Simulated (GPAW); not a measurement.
# NaTiS₂: near-edge structure at the S K edge

NaTiS₂ (space group P3̄m1, No. 164), a = 3.557 Å and c = 6.721 Å. The nearest neighbours of the S atom in question are three Ti at 2.50 Å and three Na at 2.83 Å. The S K edge was computed with LDA in GPAW, from dipole transitions into the empty bands. One of the 16 atoms of the repeated cell carries a core hole, and the excited electron sits in the lowest empty state. The lines are broadened by a Gaussian of 0.9 eV full width that widens to 3.5 eV at 25 eV.

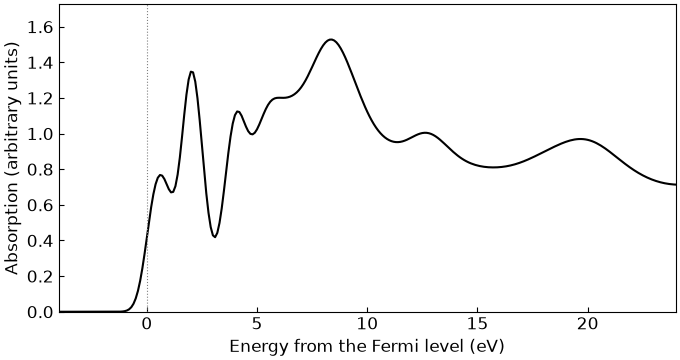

The strongest maximum lies 8.4 eV above the Fermi level, with others at 0.6 eV, 2.0 eV, 4.1 eV, 12.6 eV and 19.7 eV (50 %, 88 %, 74 %, 66 % and 63 % of its height). It climbs through half its greatest height at 0.6 eV. The holes repeat every 6.7 Å, close enough that they may still act on each other. The structure is taken as given: this run doesn't tell whether it is the form that the compound takes at room conditions.

What the underlying runs cost (GPAW, LDA, NaTiS2, cutoff 500 eV), all on 4 MPI ranks of Arm Neoverse V2, shared host:

| run | atoms | k-mesh | spectrum's k-mesh | empty bands | core hole | wall time |
| --- | --- | --- | --- | --- | --- | --- |
| SCF | 4 | 8×8×4 | – | – | – | 21 s |
| core-level spectrum | 16 | 4×4×4 | 5×5×5 | 198 | XCH | 20 min |
